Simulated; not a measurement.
Geometry relaxation, with input and output: Si$_{3}$S$_{4}$ (part 1 of 2)

Si$_{3}$S$_{4}$, computed with RKS PBE-D4/def2-SVP.

The geometry: GFN1-xTB start. Figures and captions count atoms from 1; the log counts them from 0 in places.

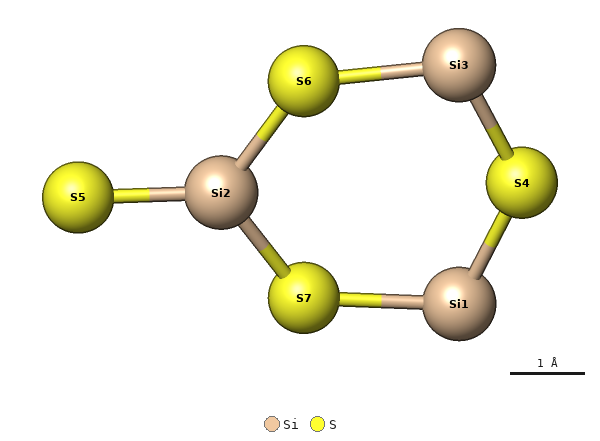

Figure 1. The starting structure (ball-and-stick view, seen at a tilt; atoms are numbered from 1 in the order of the input). Bond lengths as drawn: S–Si 1.95 to 2.13 Å.

## Summary

| quantity | value |
| --- | --- |
| outcome | converged |
| total energy | −66927.4669 eV |
| mean-field energy | −66926.8356 eV |
| dispersion energy | −0.6313 eV |
| HOMO | −5.60 eV |
| LUMO | −4.43 eV |
| largest force (length of the vector) at the end | 0.002 eV/Å |
| dipole moment | 4.59 D |
| hardware | 4 threads of Arm Neoverse V2, 23 GiB of memory available, shared host |
| wall time | 34 s (CPU time 2.1 min) |
| peak memory | 0.2 GiB |

## The input
```yaml
crystal:
  periodic: [false, false, false]
  atoms:
    - {symbol: Si, position_ang: [1.029690, -2.148920, 0.950790]}
    - {symbol: Si, position_ang: [-0.093630, 1.439870, 0.588520]}
    - {symbol: Si, position_ang: [-0.827230, -0.974640, -2.224620]}
    - {symbol: S, position_ang: [0.157190, -2.352460, -0.961260]}
    - {symbol: S, position_ang: [-0.203110, 3.248120, 1.315810]}
    - {symbol: S, position_ang: [-0.870760, 0.929060, -1.281290]}
    - {symbol: S, position_ang: [0.807850, -0.141040, 1.612060]}
basis:
  gaussian: {orbitals: def2-SVP}
hamiltonian: {xc: pbe, dispersion: d4}
scf: {lower_state_search: "off"}
output: {orbitals: {seedname: orbitals}}
relax: {f_tol: 0.02, max_steps: 100}
```

Launched with:
```bash
dft run in.yaml --threads 4 --pin off --events-out ev --progress --plain --max-ram 4787MiB
```

## The program's output
```
Functional definition: PBE
  name "PBE"
  cite "Perdew, Burke & Ernzerhof, Phys. Rev. Lett. 77, 3865 (1996) doi:10.1103/PhysRevLett.77.3865"
  parent pbe
  parameter kappa = 0.804
  parameter beta = 0.06672455060314922
  exchange = pbe_x(kappa = kappa, mu = beta*pi^2/3)
  correlation = pbe_c(beta = beta)
these checks for a lower state are left out or cut short: stability, starts, cluster_reference, orbital_swaps, neighbouring_geometries, increment
1408 factors; their error is unknown
mean field evaluation 1: about -66923.9759 eV, gradient 2.7e1 eV
mean field evaluation 2: about -66870.2963 eV, gradient 9.6e1 eV
mean field evaluation 4: about -66926.2858 eV, gradient 5.0e0 eV
mean field evaluation 8: about -66926.3852 eV, gradient 2.1e-1 eV
mean field evaluation 16: about -66926.2358 eV, gradient 2.1e-4 eV
mean field -66926.23581755 eV, -2459.4938020629 hartree, gradient 5.5e-6 eV, S^2 0.000000; 0 other end points of the search recorded, 0 dependent functions left out
the calculation of the forces begins
reference -66926.23585257 eV, -2459.4938033500 hartree; 53, 53 occupied and 73, 73 virtual orbitals, 1408 factors
relax step   1: F+E_penalty+E_count = -66926.82977143 eV  Δ(F+E_penalty+E_count) = +0.000e0 eV  max|allowed force component| = 1.106e0 eV/Å  Δτ_max = 0.0000 Å  (19 SCF iters, accepted)
these checks for a lower state are left out or cut short: stability, starts, cluster_reference, orbital_swaps, neighbouring_geometries, increment
1408 factors; their error is unknown
mean field -66926.45183300 eV, -2459.5017404845 hartree, gradient 1.9e-6 eV, S^2 0.000000; 0 other end points of the search recorded, 0 dependent functions left out
[... from here on the field's lines of each further geometry are left out, up to the last ...]
relax step   2: F+E_penalty+E_count = -66927.02956812 eV  Δ(F+E_penalty+E_count) = -1.998e-1 eV  max|allowed force component| = 5.000e-1 eV/Å  Δτ_max = 0.1384 Å  (20 SCF iters, accepted)
relax step   3: F+E_penalty+E_count = -66927.06080618 eV  Δ(F+E_penalty+E_count) = -3.124e-2 eV  max|allowed force component| = 9.290e-2 eV/Å  Δτ_max = 0.0484 Å  (20 SCF iters, accepted)
relax step   4: F+E_penalty+E_count = -66927.06229486 eV  Δ(F+E_penalty+E_count) = -1.489e-3 eV  max|allowed force component| = 4.719e-2 eV/Å  Δτ_max = 0.0090 Å  (23 SCF iters, accepted)
relax step   5: F+E_penalty+E_count = -66927.06231872 eV  Δ(F+E_penalty+E_count) = -2.386e-5 eV  max|allowed force component| = 2.562e-2 eV/Å  Δτ_max = 0.0189 Å  (22 SCF iters, accepted)
relax step   6: F+E_penalty+E_count = -66927.06242690 eV  Δ(F+E_penalty+E_count) = -1.082e-4 eV  max|allowed force component| = 1.522e-2 eV/Å  Δτ_max = 0.0040 Å  (14 SCF iters, accepted)
relax step   7: F+E_penalty+E_count = -66927.06256850 eV  Δ(F+E_penalty+E_count) = -1.416e-4 eV  max|allowed force component| = 3.981e-2 eV/Å  Δτ_max = 0.0130 Å  (21 SCF iters, accepted)
relax step   8: F+E_penalty+E_count = -66927.06200262 eV  Δ(F+E_penalty+E_count) = +5.659e-4 eV  max|allowed force component| = 3.570e-1 eV/Å  Δτ_max = 0.1964 Å  (26 SCF iters, rejected (line search))
relax step   9: F+E_penalty+E_count = -66927.06280195 eV  Δ(F+E_penalty+E_count) = -2.334e-4 eV  max|allowed force component| = 1.872e-2 eV/Å  Δτ_max = 0.0179 Å  (22 SCF iters, accepted)
relax step  10: F+E_penalty+E_count = -66927.06565169 eV  Δ(F+E_penalty+E_count) = -2.850e-3 eV  max|allowed force component| = 7.792e-2 eV/Å  Δτ_max = 0.0996 Å  (21 SCF iters, accepted)
relax step  11: F+E_penalty+E_count = -66927.06833073 eV  Δ(F+E_penalty+E_count) = -2.679e-3 eV  max|allowed force component| = 3.185e-1 eV/Å  Δτ_max = 0.1492 Å  (27 SCF iters, accepted)
relax step  12: F+E_penalty+E_count = -66927.10004186 eV  Δ(F+E_penalty+E_count) = -3.171e-2 eV  max|allowed force component| = 2.281e-1 eV/Å  Δτ_max = 0.2000 Å  (25 SCF iters, accepted)
relax step  13: F+E_penalty+E_count = -66927.13637804 eV  Δ(F+E_penalty+E_count) = -3.634e-2 eV  max|allowed force component| = 1.243e-1 eV/Å  Δτ_max = 0.1999 Å  (26 SCF iters, accepted)
relax step  14: F+E_penalty+E_count = -66927.15830516 eV  Δ(F+E_penalty+E_count) = -2.193e-2 eV  max|allowed force component| = 2.217e-1 eV/Å  Δτ_max = 0.1966 Å  (26 SCF iters, accepted)
relax step  15: F+E_penalty+E_count = -66927.15698308 eV  Δ(F+E_penalty+E_count) = +1.322e-3 eV  max|allowed force component| = 6.637e-1 eV/Å  Δτ_max = 0.1960 Å  (27 SCF iters, rejected (line search))
relax step  16: F+E_penalty+E_count = -66927.18021643 eV  Δ(F+E_penalty+E_count) = -2.191e-2 eV  max|allowed force component| = 1.198e-1 eV/Å  Δτ_max = 0.0957 Å  (20 SCF iters, accepted)
relax step  17: F+E_penalty+E_count = -66927.19500782 eV  Δ(F+E_penalty+E_count) = -1.479e-2 eV  max|allowed force component| = 1.154e-1 eV/Å  Δτ_max = 0.0998 Å  (19 SCF iters, accepted)
relax step  18: F+E_penalty+E_count = -66927.21356190 eV  Δ(F+E_penalty+E_count) = -1.855e-2 eV  max|allowed force component| = 2.059e-1 eV/Å  Δτ_max = 0.1475 Å  (20 SCF iters, accepted)
relax step  19: F+E_penalty+E_count = -66927.22672414 eV  Δ(F+E_penalty+E_count) = -1.316e-2 eV  max|allowed force component| = 4.216e-1 eV/Å  Δτ_max = 0.1980 Å  (27 SCF iters, accepted)
relax step  20: F+E_penalty+E_count = -66927.24153207 eV  Δ(F+E_penalty+E_count) = -1.481e-2 eV  max|allowed force component| = 5.022e-1 eV/Å  Δτ_max = 0.1902 Å  (27 SCF iters, accepted)
relax step  21: F+E_penalty+E_count = -66927.26601674 eV  Δ(F+E_penalty+E_count) = -2.448e-2 eV  max|allowed force component| = 4.033e-1 eV/Å  Δτ_max = 0.1884 Å  (27 SCF iters, accepted)
relax step  22: F+E_penalty+E_count = -66927.29931702 eV  Δ(F+E_penalty+E_count) = -3.330e-2 eV  max|allowed force component| = 2.590e-1 eV/Å  Δτ_max = 0.1906 Å  (27 SCF iters, accepted)
relax step  23: F+E_penalty+E_count = -66927.34476013 eV  Δ(F+E_penalty+E_count) = -4.544e-2 eV  max|allowed force component| = 3.865e-1 eV/Å  Δτ_max = 0.1626 Å  (26 SCF iters, accepted)
relax step  24: F+E_penalty+E_count = -66927.40694566 eV  Δ(F+E_penalty+E_count) = -6.219e-2 eV  max|allowed force component| = 3.423e-1 eV/Å  Δτ_max = 0.0960 Å  (28 SCF iters, accepted)
relax step  25: F+E_penalty+E_count = -66927.38735539 eV  Δ(F+E_penalty+E_count) = +1.959e-2 eV  max|allowed force component| = 1.283e0 eV/Å  Δτ_max = 0.1950 Å  (25 SCF iters, rejected (line search))
relax step  26: F+E_penalty+E_count = -66927.46039358 eV  Δ(F+E_penalty+E_count) = -5.345e-2 eV  max|allowed force component| = 1.636e-1 eV/Å  Δτ_max = 0.0962 Å  (21 SCF iters, accepted)
relax step  27: F+E_penalty+E_count = -66927.46597549 eV  Δ(F+E_penalty+E_count) = -5.582e-3 eV  max|allowed force component| = 5.133e-2 eV/Å  Δτ_max = 0.0267 Å  (21 SCF iters, accepted)
relax step  28: F+E_penalty+E_count = -66927.46659578 eV  Δ(F+E_penalty+E_count) = -6.203e-4 eV  max|allowed force component| = 4.978e-2 eV/Å  Δτ_max = 0.0212 Å  (22 SCF iters, accepted)
the calculation of the forces begins
reference -66926.83524383 eV, -2459.5158305725 hartree; 53, 53 occupied and 73, 73 virtual orbitals, 1408 factors
relax step  29: F+E_penalty+E_count = -66927.46666390 eV  Δ(F+E_penalty+E_count) = -6.812e-5 eV  max|allowed force component| = 2.980e-2 eV/Å  Δτ_max = 0.0095 Å  (23 SCF iters, accepted)
these checks for a lower state are left out or cut short: stability, starts, cluster_reference, orbital_swaps, neighbouring_geometries, increment
1408 factors; their error is unknown
mean field -66926.83558538 eV, -2459.5158431241 hartree, gradient 1.3e-6 eV, S^2 0.000000; 0 other end points of the search recorded, 0 dependent functions left out
the calculation of the forces begins
reference -66926.83561824 eV, -2459.5158443317 hartree; 53, 53 occupied and 73, 73 virtual orbitals, 1408 factors
relax step  30: F+E_penalty+E_count = -66927.46684596 eV  Δ(F+E_penalty+E_count) = -1.821e-4 eV  max|allowed force component| = 1.808e-3 eV/Å  Δτ_max = 0.0058 Å  (23 SCF iters, accepted)
```

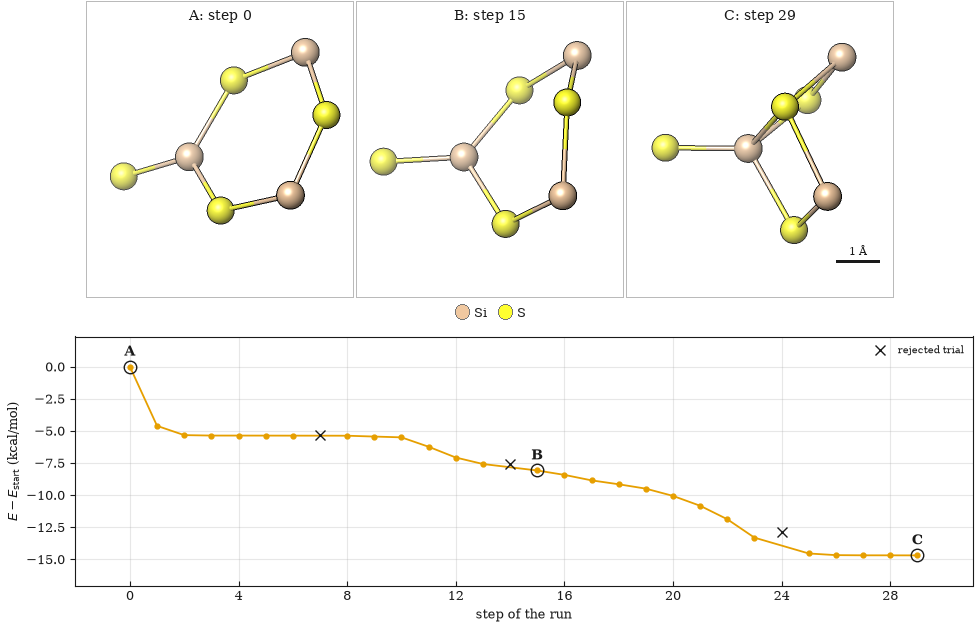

Figure 2. Frames of the relaxation (ball-and-stick view, seen at a tilt) above the curves, on which the letters mark them (the first geometry is step 0 here and step 1 in the log).

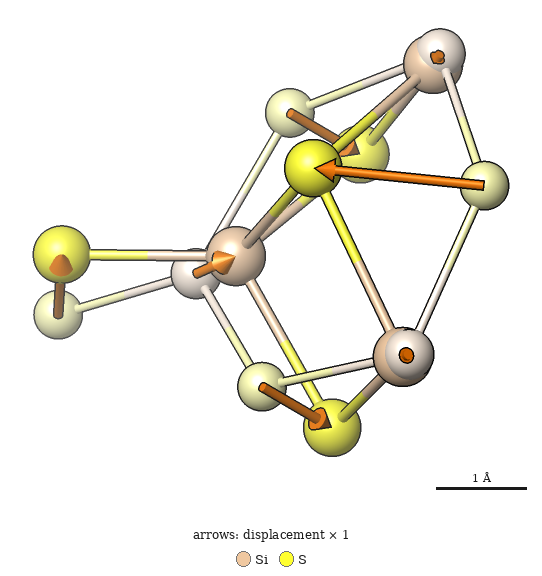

Figure 3. Start (faint) and end (solid) with the displacements as orange arrows, at true length (ball-and-stick view, seen at a tilt). The two geometries are laid on each other by the best rigid fit. The atom that moves furthest after the best rigid fit is S4 (1.92 Å). Largest moves by element: S 1.92 Å, Si 0.65 Å. Among the contacts that change: Si2–S4 4.104 → 2.320 Å, Si1–S4 2.112 → 2.350 Å, Si2–S6 2.088 → 2.229 Å, Si2–S5 1.952 → 1.970 Å. New bonds form: Si2–S4 (4.10 → 2.32 Å). Among the angles that change: Si2–S6–Si3 127.5° → 90.4°, Si1–S7–Si2 127.4° → 90.4°, Si1–S4–Si3 132.2° → 106.4°. The energy falls by 14.7 kcal/mol in 29 geometry steps. Largest force component: 1.1 eV/Å at the start, 0.0018 eV/Å at the end. The line search rejected the trial steps at points 7, 14, 24 (counted from 0) and went back. (Atoms are counted from 1 in the order of the input.)

```
Total energy: -66927.46687882 eV, -2459.5390427303 hartree
Atom 0 at     0.848211    -2.023865     1.043348 Å, force    -0.000059     0.000404     0.001106 eV/Å
Atom 1 at     0.075944     0.875423     0.279141 Å, force    -0.000999    -0.001482     0.000116 eV/Å
Atom 2 at    -0.957632    -0.880004    -2.052442 Å, force    -0.001113     0.001453    -0.000278 eV/Å
Atom 3 at     1.112914    -0.799959    -0.944864 Å, force     0.001808    -0.000344    -0.000702 eV/Å
Atom 4 at     0.923050     2.646290     0.440322 Å, force    -0.000699    -0.000883    -0.000215 eV/Å
Atom 5 at    -1.843295     0.625011    -0.826977 Å, force     0.001031    -0.000032     0.000654 eV/Å
Atom 6 at    -0.159191    -0.442905     2.061481 Å, force     0.000030     0.000884    -0.000680 eV/Å
Dipole moment:    -0.183441    -0.909700    -0.229229 e Å
Checks for a lower state left out: stability, starts, cluster_reference, orbital_swaps, neighbouring_geometries, increment
```

## Trajectory as extended XYZ (Å, eV, eV/Å), 29 of the 30 frames kept, from step=1 to step=30
```
7
Properties=species:S:1:pos:R:3:forces:R:3 step=1 energy=-66926.82977
Si    1.0297   -2.1489    0.9508    0.4511  -0.6409   0.5785
Si   -0.0936    1.4399    0.5885   -0.0044   0.1002   0.0335
Si   -0.8272   -0.9746   -2.2246   -0.4011  -0.1085  -0.8711
S     0.1572   -2.3525   -0.9613    0.0761  -1.0937  -0.4601
S    -0.2031    3.2481    1.3158   -0.0175   0.3095   0.1292
S    -0.8708    0.9291   -1.2813   -0.5196   1.0160  -0.5164
S     0.8078   -0.1410    1.6121    0.4156   0.4173   1.1065
7
Properties=species:S:1:pos:R:3:forces:R:3 step=2 energy=-66927.02957
Si    1.0381   -2.1465    0.9709    0.2464  -0.4162   0.2836
Si   -0.0914    1.4046    0.5730   -0.0147   0.2226   0.0890
Si   -0.8373   -0.9609   -2.2370   -0.2122  -0.1303  -0.5000
S     0.1638   -2.4351   -0.9954   -0.0036   0.0789   0.0268
S    -0.2009    3.2246    1.3079   -0.0032   0.0699   0.0291
S    -0.9329    1.0281   -1.3554    0.1195   0.0087   0.2517
S     0.8607   -0.1148    1.7360   -0.1321   0.1664  -0.1802
7
Properties=species:S:1:pos:R:3:forces:R:3 step=3 energy=-66927.06081
Si    1.0583   -2.1852    0.9917   -0.0426   0.0382  -0.0620
Si   -0.0935    1.4369    0.5860    0.0021  -0.0253  -0.0123
Si   -0.8542   -0.9763   -2.2795    0.0389  -0.0151   0.0754
S     0.1632   -2.4236   -0.9909    0.0037  -0.0249  -0.0132
S    -0.2030    3.2605    1.3226    0.0059  -0.0929  -0.0368
S    -0.9208    1.0080   -1.3410    0.0041   0.0556   0.0394
S     0.8501   -0.1203    1.7111   -0.0122   0.0643   0.0095
7
Properties=species:S:1:pos:R:3:forces:R:3 step=4 energy=-66927.06229
Si    1.0548   -2.1794    0.9880   -0.0021  -0.0038  -0.0017
Si   -0.0932    1.4327    0.5842    0.0032  -0.0472  -0.0207
Si   -0.8514   -0.9745   -2.2725    0.0003  -0.0068   0.0009
S     0.1638   -2.4272   -0.9926    0.0024  -0.0014  -0.0033
S    -0.2024    3.2522    1.3193   -0.0014   0.0315   0.0132
S    -0.9217    1.0126   -1.3401    0.0054   0.0103   0.0178
S     0.8502   -0.1163    1.7136   -0.0076   0.0173  -0.0062
7
Properties=species:S:1:pos:R:3:forces:R:3 step=5 energy=-66927.06232
Si    1.0484   -2.1817    0.9935   -0.0034   0.0104   0.0006
Si   -0.0911    1.4293    0.5808   -0.0002  -0.0020   0.0021
Si   -0.8581   -0.9761   -2.2708   -0.0004   0.0124   0.0073
S     0.1790   -2.4172   -0.9976    0.0069  -0.0256  -0.0113
S    -0.1961    3.2498    1.3162    0.0024   0.0184   0.0044
S    -0.9283    1.0128   -1.3385   -0.0030  -0.0086  -0.0028
S     0.8462   -0.1170    1.7166   -0.0023  -0.0050  -0.0002
7
Properties=species:S:1:pos:R:3:forces:R:3 step=6 energy=-66927.06243
Si    1.0483   -2.1813    0.9919   -0.0007   0.0059   0.0043
Si   -0.0916    1.4308    0.5817   -0.0002   0.0152   0.0078
Si   -0.8569   -0.9765   -2.2700   -0.0029   0.0104   0.0015
S     0.1785   -2.4209   -0.9987    0.0059  -0.0131  -0.0065
S    -0.1961    3.2522    1.3169    0.0031  -0.0035  -0.0038
S    -0.9278    1.0123   -1.3375   -0.0034  -0.0084  -0.0036
S     0.8456   -0.1167    1.7157   -0.0018  -0.0064   0.0003
```
